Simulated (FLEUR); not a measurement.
# A series of single points on LaS

System: LaS (2 atoms in the cell).
Method: Kohn-Sham DFT of a periodic cell, PBE, all-electron, no spin polarisation (FLEUR MaX-R8.1 (later development tree)).

The 7 runs differ only in the geometry, by an even scaling of the cell at fixed fractional positions. The structure derives from an entry of the Crystallography Open Database.

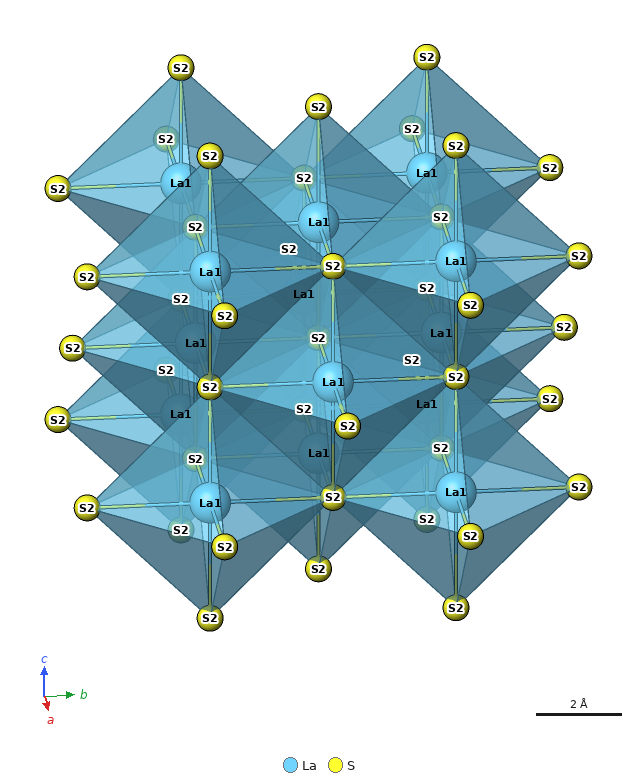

Figure 1. The structure of run 4 (polyhedral view of the cell 4 times as large as that of the calculation, set on its symmetry axes, seen at an oblique angle; polyhedra are completed across the faces of the cell; atoms are numbered from 1 in the order of the input).

### Input of run 4
```
<?xml version="1.0" encoding="UTF-8" standalone="no"?>
<fleurInput fleurInputVersion="0.39">
   <comment>
      LaS                                                                                                 
   </comment>
   <calculationSetup>
      <cutoffs Kmax="3.9" Gmax="12.1" GmaxXC="12.1" numbands="0"/>
      <scfLoop itmax="60" minDistance="0.00001" maxIterBroyd="15" imix="Anderson" alpha="0.05" precondParam="0.0" spinf="2.0" sdNocoIR="T"/>
      <coreElectrons ctail="T" frcor="F" kcrel="0" coretail_lmax="0"/>
      <xcFunctional name="pbe" relativisticCorrections="F"/>
      <magnetism jspins="1"/>
      <soc l_soc="F" theta="0.0" phi="0.0" spav="F"/>
      <expertModes spex="0" secvar="F"/>
      <geometryOptimization l_f="T" forcealpha="1.0" forcemix="BFGS" epsdisp="0.0005" epsforce="0.0002"/>
      <ldaU l_linMix="F" mixParam="0.05" spinf="1.0"/>
   </calculationSetup>
   <cell>
      <bzIntegration valenceElectrons="17.0" mode="hist" fermiSmearingEnergy="0.00183747">
         <kPointListSelection listName="default-1"/>
         <!-- k-points included here -->
         <xi:include xmlns:xi="http://www.w3.org/2001/XInclude" href="kpts.xml"> </xi:include>
      </bzIntegration>
      <!-- symmetry operations included here -->
      <xi:include xmlns:xi="http://www.w3.org/2001/XInclude" href="sym.xml"> </xi:include>
      <bulkLattice scale="1.0">
         <bravaisMatrix>
            <row-1>    0.0000000000000000     5.5312283667041999     5.5312283667041999</row-1>
            <row-2>    5.5312283667041999     0.0000000000000000     5.5312283667041999</row-2>
            <row-3>    5.5312283667041999     5.5312283667041999     0.0000000000000000</row-3>
         </bravaisMatrix>
      </bulkLattice>
   </cell>
   <atomSpecies>
      <species name="Lanthanum (La)" element="La" atomicNumber="57">
         <mtSphere radius="2.66" gridPoints="879" logIncrement="0.015"/>
         <atomicCutoffs lmax="11" lnonsphr="8"/>
         <electronConfig flipSpins="F">
            <coreConfig>(1s1/2) (2s1/2) (2p1/2) (2p3/2) (3s1/2) (3p1/2) (3p3/2) (4s1/2) (3d3/2) (3d5/2) (4p1/2) (4p3/2) (4d3/2) (4d5/2)</coreConfig>
            <valenceConfig>(5s1/2) (5p1/2) (5p3/2) (6s1/2) (5d3/2) (5d5/2)</valenceConfig>
            <stateOccupation state="(5d3/2)" spinUp="0.200000" spinDown="0.200000"/>
            <stateOccupation state="(5d5/2)" spinUp="0.300000" spinDown="0.300000"/>
         </electronConfig>
         <energyParameters s="6" p="5" d="5" f="4"/>
         <lo type="SCLO" l="0" n="5" eDeriv="0"/>
         <lo type="HELO" l="1" n="6" eDeriv="0"/>
         <lo type="HELO" l="1" n="6" eDeriv="1"/>
         <lo type="SCLO" l="2" n="5" eDeriv="2"/>
         <lo type="SCLO" l="3" n="4" eDeriv="2"/>
      </species>
      <species name="Sulfur (S)" element="S" atomicNumber="16">
         <mtSphere radius="2.13" gridPoints="727" logIncrement="0.016"/>
         <atomicCutoffs lmax="9" lnonsphr="7"/>
         <electronConfig flipSpins="F">
            <coreConfig>(1s1/2) (2s1/2) (2p1/2) (2p3/2)</coreConfig>
            <valenceConfig>(3s1/2) (3p1/2) (3p3/2)</valenceConfig>
            <stateOccupation state="(3p1/2)" spinUp="0.666667" spinDown="0.666667"/>
            <stateOccupation state="(3p3/2)" spinUp="1.333333" spinDown="1.333333"/>
         </electronConfig>
         <energyParameters s="3" p="3" d="3" f="4"/>
         <lo type="SCLO" l="0" n="3" eDeriv="2"/>
         <lo type="SCLO" l="1" n="3" eDeriv="2"/>
         <lo type="SCLO" l="2" n="3" eDeriv="2"/>
         <lo type="SCLO" l="3" n="4" eDeriv="2"/>
      </species>
   </atomSpecies>
   <atomGroups>
      <atomGroup species="Lanthanum (La)">
         <relPos label="                   1">.0000000000 .0000000000 .0000000000</relPos>
         <force calculate="T" relaxXYZ="TTT"/>
      </atomGroup>
      <atomGroup species="Sulfur (S)">
         <relPos label="                   2">1.000/2.000 1.000/2.000 1.000/2.000</relPos>
         <force calculate="T" relaxXYZ="TTT"/>
      </atomGroup>
   </atomGroups>
   <output dos="F" band="F" slice="F">
      <checks vchk="F" cdinf="F"/>
      <bandDOS minEnergy="-.5*Htr" maxEnergy="0.5*Htr" sigma="0.015" storeEVData="T"/>
      <vacuumDOS vacdos="F" integ="F" star="F" nstars="0" locx1="0.0" locy1="0.0" locx2="0.0" locy2="0.0" nstm="0" tworkf="0.0"/>
      <unfoldingBand unfoldBand="F" supercellX="1" supercellY="1" supercellZ="1"/>
      <plotting iplot="0" polar="F">
         <plot TwoD="T" vec1="  1.0  0.0  0.0" vec2="  0.0  1.0  0.0" vec3="  0.0  0.0  1.0" zero="  0.0  0.0  0.0" file="plot"/>
      </plotting>
      <chargeDensitySlicing numkpt="0" minEigenval="0.0" maxEigenval="0.0" nnne="0" pallst="F"/>
      <specialOutput eonly="F"/>
      <moessbauerParams electricFieldGradient="T" isomerShift="T" coreHyperfine="T" valenceHyperfine="T"/>
      <magneticCircularDichroism mcd="F" energyLo="-10.0" energyUp="0.0"/>
   </output>
  <!-- We include the file relax.xml here to enable relaxations (see documentation) -->
  <xi:include xmlns:xi="http://www.w3.org/2001/XInclude" href="relax.xml"> <xi:fallback/> </xi:include>
</fleurInput>
```

Command:
```bash
inpgen -f crystal.txt -profile fastHighL; fleur_MPI
```

Run 5 has the same physical settings and fractional positions; its lattice vectors (Å) are:
```
   0.000000    2.946385    2.946385
   2.946385    0.000000    2.946385
   2.946385    2.946385    0.000000
```

### Results, with one run withheld

| run | volume per atom (Å³) | free energy per atom, from the lowest run given (meV) |
| --- | --- | --- |
| 1 | 23.572 | 39.29 |
| 2 | 24.074 | 19.72 |
| 3 | 24.575 | 6.86 |
| 4 | 25.077 | 0.00 |
| 5 | 25.578 | ? |
| 6 | 26.080 | 1.88 |
| 7 | 26.581 | 9.55 |

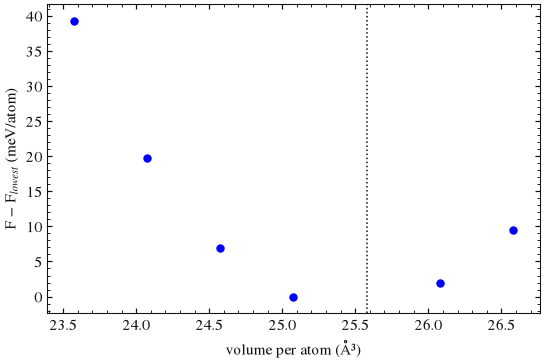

Figure 2. Free energy per atom of the runs given; the dotted line marks run 5.

Fit the runs given and predict run 5.

A cubic polynomial in V^(−2/3) (the Birch–Murnaghan form), fitted to the 6 runs given, misses them by at most 0.01 meV per atom. With x = V^(−2/3) − 0.11710 Å⁻², it reads F = 1.1456 + 3434.8 x + 1.0847e+06 x² + 2.3888e+06 x³ (meV per atom). At run 5 it gives −1.48 meV per atom, and the run itself gives −1.47. The fit has its minimum at 25.473 Å³ per atom, where V d²F/dV² gives 80.1 GPa: the bulk modulus at this level, since symmetry fixes the shape and the positions.

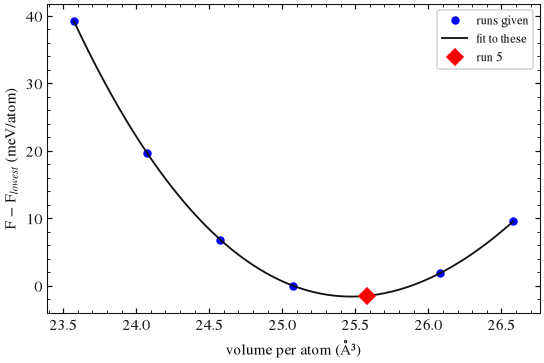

Figure 3. The fit and the withheld run.

### Output (run 5)
```
Welcome to FLEUR        (www.flapw.de)
      MaX-Release 8.1          (www.max-centre.eu)

 ========== k-point set info ==========
 Selected k-point list: default-1
 k-point list type: mesh
 8 x 8 x 8
 Number of k points: 29

 ------------Calculation Setup---------------------------
 Number of MPI-tasks      :            1
 Number of PE/node        :            1
 Number of OMP-threads    :            1
 Most efficient MPI parallelization for:
           1          29
 Additional eigenvalue parallelization possible
 Number of basis functions:          430
 Approximate size of matrices (H+S) per k-point:         0.003 GB
 --------------------------------------------------------

 Iteration:     1   Distance:       5.31641397 me/bohr^3

 Iteration:     2   Distance:       4.85374526 me/bohr^3

 Iteration:     3   Distance:       2.44060798 me/bohr^3

 Iteration:     4   Distance:       1.05155007 me/bohr^3

 Iteration:     5   Distance:       0.91650046 me/bohr^3

 Iteration:     6   Distance:       0.24500598 me/bohr^3

 Iteration:     7   Distance:       0.22043224 me/bohr^3

 Iteration:     8   Distance:       0.01694812 me/bohr^3

 Iteration:     9   Distance:       0.01059179 me/bohr^3

 Iteration:    10   Distance:       0.00281331 me/bohr^3

 Iteration:    11   Distance:       0.00042031 me/bohr^3

 Iteration:    12   Distance:       0.00040965 me/bohr^3

 Iteration:    13   Distance:       0.00003031 me/bohr^3

 Iteration:    14   Distance:       0.00002437 me/bohr^3

 Iteration:    15   Distance:       0.00000219 me/bohr^3

 ********************************************************************
 Run finished successfully
 Stop message:
   all done
 ********************************************************************
```

Notes: The cell holds an odd number of electrons but the run has no spin polarisation, so it comes out as a metal.

Wall times with 2 atoms in the input: PBE equation of state (6 runs), 24 to 29 s each; PBE single point, 41 s. They ran on one thread of Arm Neoverse V2. The times give a sense of scale, and aren't a controlled comparison. The hosts were shared with other jobs, which can slow a run.
